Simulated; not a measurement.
# Preparing HfO2 (P2_1/c) as a host crystal, part 2 of 2

Before any defect goes in: HfO2 (P2_1/c) at rest, and how it screens a charge.

Plane-wave PAW DFT, r2SCAN; relaxation of the host's cell and atoms; PAW set soft_1 (the session's first sound run).

So far. Step 3 (Dielectric tensors of the host): The principal values of the electronic dielectric tensor are 4.68, 5.06 and 5.09. The principal values of the static dielectric tensor are 15.30, 19.46 and 21.76.

## Step 6: Defect free supercell relaxed from its symmetric sites

This cell, the one that will hold the defects, is built from the relaxed host. Its coarser k-points can move the atoms a little, so it is relaxed from the symmetric sites, as the reference for the test of stability.

This step: plane-wave PAW DFT, r2SCAN; relaxation of the defect-free supercell from its symmetric sites; PAW set soft_1.

The input, pristine.symmetric/input.yaml:

```yaml
crystal:
  lattice:
    - [10.2294504898, 0.0, 0.0087819208]
    - [0.0, 10.3626286749, 0.0]
    - [-1.7504376039, 0.0, 10.4476751421]
  atoms:
    - { symbol: Hf, position: [0.1380886692, 0.2290864202, 0.3541307092] }
    - { symbol: Hf, position: [0.3619113308, 0.4790864202, 0.3958692908] }
    - { symbol: Hf, position: [0.3619113308, 0.2709135798, 0.1458692908] }
    - { symbol: Hf, position: [0.1380886692, 0.0209135798, 0.1041307092] }
    - { symbol: O, position: [0.2239984862, 0.3711857871, 0.4892109611] }
    - { symbol: O, position: [0.2760015138, 0.1211857871, 0.2607890389] }
    - { symbol: O, position: [0.2760015138, 0.1288142129, 0.0107890389] }
    - { symbol: O, position: [0.2239984862, 0.3788142129, 0.2392109611] }
    - { symbol: O, position: [0.0349713344, 0.1667376796, 0.1721316082] }
    - { symbol: O, position: [0.4650286656, 0.4167376796, 0.0778683918] }
    - { symbol: O, position: [0.4650286656, 0.3332623204, 0.3278683918] }
    - { symbol: O, position: [0.0349713344, 0.0832623204, 0.4221316082] }
    - { symbol: Hf, position: [0.1380886692, 0.2290864202, 0.8541307092] }
    - { symbol: Hf, position: [0.3619113308, 0.4790864202, 0.8958692908] }
    - { symbol: Hf, position: [0.3619113308, 0.2709135798, 0.6458692908] }
    - { symbol: Hf, position: [0.1380886692, 0.0209135798, 0.6041307092] }
    - { symbol: O, position: [0.2239984862, 0.3711857871, 0.9892109611] }
    - { symbol: O, position: [0.2760015138, 0.1211857871, 0.7607890389] }
    - { symbol: O, position: [0.2760015138, 0.1288142129, 0.5107890389] }
    - { symbol: O, position: [0.2239984862, 0.3788142129, 0.7392109611] }
    - { symbol: O, position: [0.0349713344, 0.1667376796, 0.6721316081] }
    - { symbol: O, position: [0.4650286656, 0.4167376796, 0.5778683919] }
    - { symbol: O, position: [0.4650286656, 0.3332623204, 0.8278683919] }
    - { symbol: O, position: [0.0349713344, 0.0832623204, 0.9221316082] }
    - { symbol: Hf, position: [0.1380886692, 0.7290864202, 0.3541307092] }
    - { symbol: Hf, position: [0.3619113308, 0.9790864202, 0.3958692908] }
    - { symbol: Hf, position: [0.3619113308, 0.7709135798, 0.1458692908] }
    - { symbol: Hf, position: [0.1380886692, 0.5209135798, 0.1041307092] }
    - { symbol: O, position: [0.2239984862, 0.8711857871, 0.4892109611] }
    - { symbol: O, position: [0.2760015138, 0.6211857871, 0.2607890389] }
[... 60 atom lines left out ...]
    - { symbol: O, position: [0.7760015138, 0.6288142129, 0.5107890389] }
    - { symbol: O, position: [0.7239984862, 0.8788142129, 0.7392109611] }
    - { symbol: O, position: [0.5349713344, 0.6667376796, 0.6721316081] }
    - { symbol: O, position: [0.9650286656, 0.9167376796, 0.5778683919] }
    - { symbol: O, position: [0.9650286656, 0.8332623204, 0.8278683919] }
    - { symbol: O, position: [0.5349713344, 0.5832623204, 0.9221316082] }
basis:
  ecutwfc: 500
  xc_grid: 2
hamiltonian:
  xc: r2scan
  pseudopotentials: { kind: paw, paw: { folder: soft_1 } }
kpoints:
  mp_grid: { grid: [1, 1, 1], shift: [0.25, 0.25, 0.25] }
scf:
  occupations: { method: fermi_dirac, width: 0.01 }
  max_iter: 80
output:
  forces: true
relax:
  f_tol: 0.01
  max_steps: 60
  escape_saddle: false
checkpoint:
  write: "../pristine.symmetric.run"
  compress: false
  write_wavefunctions: false
  write_every: 100000
```

Command:

```sh
dft run input.yaml --threads 32 --pin off --max-ram 56524MiB --backend cuda --events-out ev --progress --plain --runs-dir out --max-vram 78GiB
```

The log of the run:

```text
[...]
Crystal: 96 atoms, lattice volume = 1107.655 Å³
Basis set: ecut = 500 eV, 28081 PW (Γ), exchange–correlation on 150×160×160 points (8 copies of the dense FFT grid, shifted against one another)
Bands: 730, of which v1, the nominal top of the filled ones, is band 608 counted from 1 (607 counted from 0)
[...]
k-points: 1
[...]
SCF 1 converged in 10 iterations: F = -540069.086994 eV  dr2 = 1.15e-6
[...]
relax step   1: F+E_penalty+E_count = -540069.08699442 eV  Δ(F+E_penalty+E_count) = +0.000e0 eV  max|allowed force component| = 5.399e-3 eV/Å  Δτ_max = 0.0000 Å  (10 SCF iters, dr2 threshold 2.50e-6 e [...]
[...]
SCF iter   1: F=—  HF=-540069.086994 eV  |F-HF|=—  |Δ(HF+E_count)|=         —  Δρ=1.11e-5  dr2=1.16e-6  dr2_τ=1.88e-7  ethr=9.54e-11  ⟨swp⟩=1.0  Hψ=1652  notcnv=0  defer=89
automatic band count: iteration 1 solves 705 bands in place of 730: the levels show a gap, and the empty bands left out lie too high to hold charge; the band table lists the bands solved (type scf.n_e [...]
[...]
SCF 2 converged in 4 iterations: F = -540069.086995 eV  dr2 = 1.49e-8
relax step   2: F+E_penalty+E_count = -540069.08699476 eV  Δ(F+E_penalty+E_count) = -3.418e-7 eV  max|allowed force component| = 5.368e-3 eV/Å  Δτ_max = 0.0000 Å  (4 SCF iters, accepted)
[...]
SCF 3 converged in 2 iterations: F = -540069.086995 eV  dr2 = 8.28e-9
SCF converged after 2 iterations
[...]
```

Run time: 2.9 s. Hardware: 1 × NVIDIA GB200 with 32 threads of Arm Neoverse V2, shared host; peak memory 1.4 GiB; 8.2 s of CPU time.

Hardly anything moved in the relaxation; the energy changed by under 0.2 meV an atom.

## Step 7: Defect free supercell relaxed from displaced atoms

This step: plane-wave PAW DFT, r2SCAN; relaxation of the defect-free supercell from random displacements, a test of the host's stability; PAW set soft_1.

pristine.rattled/input.yaml, as its differences from pristine.symmetric/input.yaml of step 6:

```diff
@@ -58,6 +58,6 @@
   f_tol: 0.01
-  max_steps: 60
-  escape_saddle: false
+  max_steps: 120
+  random_displacement: { amplitude: 0.08, seed: 2853 }
 checkpoint:
-  write: "../pristine.symmetric.run"
+  write: "../pristine.rattled.run"
   compress: false
```

The log of the run:

```text
[...]
Crystal: 96 atoms, lattice volume = 1107.655 Å³
Basis set: ecut = 500 eV, 28081 PW (Γ), exchange–correlation on 150×160×160 points (8 copies of the dense FFT grid, shifted against one another)
Bands: 730, of which v1, the nominal top of the filled ones, is band 608 counted from 1 (607 counted from 0)
[...]
k-points: 1
[...]
SCF 1 converged in 11 iterations: F = -540063.919061 eV  dr2 = 8.61e-7
[...]
relax step   1: F+E_penalty+E_count = -540063.91906097 eV  Δ(F+E_penalty+E_count) = +0.000e0 eV  max|allowed force component| = 3.473e0 eV/Å  Δτ_max = 0.0000 Å  (11 SCF iters, dr2 threshold 2.50e-6 eV [...]
[...]
SCF 2 converged in 8 iterations: F = -540067.309749 eV  dr2 = 1.59e-5
[...]
relax step   5: F+E_penalty+E_count = -540069.08704270 eV  Δ(F+E_penalty+E_count) = -3.162e-3 eV  max|allowed force component| = 5.167e-3 eV/Å  Δτ_max = 0.0112 Å  (8 SCF iters, accepted)
[...]
SCF 6 converged in 2 iterations: F = -540069.087043 eV  dr2 = 3.50e-9
SCF converged after 2 iterations
[...]
```

Wall time 7 s (1 × NVIDIA GB200 with 32 threads); peak memory 1.4 GiB.

Step by step:

```
step  energy less that of the first step (eV)  largest force component (eV/Å)
   1                                   0.0000                          3.4727
   2                                  -3.3907                          1.7169
   3                                  -5.1648                          0.0403
   4                                  -5.1648                          0.0396
   5                                  -5.1680                          0.0052
```

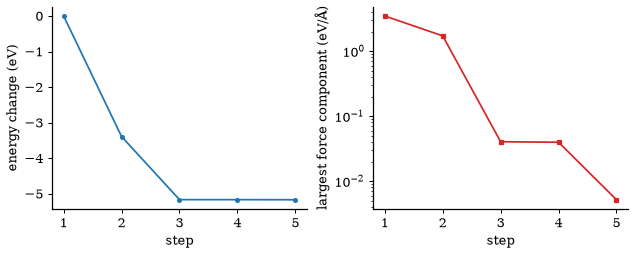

Energy and largest force along the relaxation.

The relaxation ends 54 meV an atom lower than the displaced start, with a largest force component of 0.0052 eV/Å.

## Step 8: Results

```yaml
primitive_cell_vectors_lengths: 5.115, 5.181, 5.297 Å
electronic_dielectric_constant: principal values (4.68, 5.06, 5.09)
static_dielectric_constant: principal values (15.30, 19.46, 21.76)
gap_on_the_k_mesh_of_the_response_run_pbesol: 4.04 eV
supercell_relaxed_in_its_symmetry_less_the_displaced_and_relaxed_one: 0.000 eV
energy_an_atom_at_one_point_at_less_that_on_the_dense_mesh: 0.000 eV
```

What this shows: Step 7: The energy fell by 5.168 eV from the randomly displaced start; the atoms end within 0.005 Å of the sites as typed, once the mean shift is taken out. The displaced cell ends within 0.01 eV of the symmetric one relaxed in its symmetry, so no lower structure shows in this supercell. The k-mesh can miss the band edges, so this gap is an upper bound at this level. All at zero temperature.

[Logs are printed without paths, hosts, clocks, repeated set-up lines and the standing remarks that a program may print on its own settings, such as how far it seeks lower states.]

[Hosts, paths, dates, database ids (printed as entryN), source tags and the programs' standing remarks are cut or masked in the printed files.]

[Runs of the host that timed out are not shown.]

[For some hosts the program warned that the k-mesh of the response run may be too coarse for force constants and the static dielectric constant; such warnings are not always shown.]
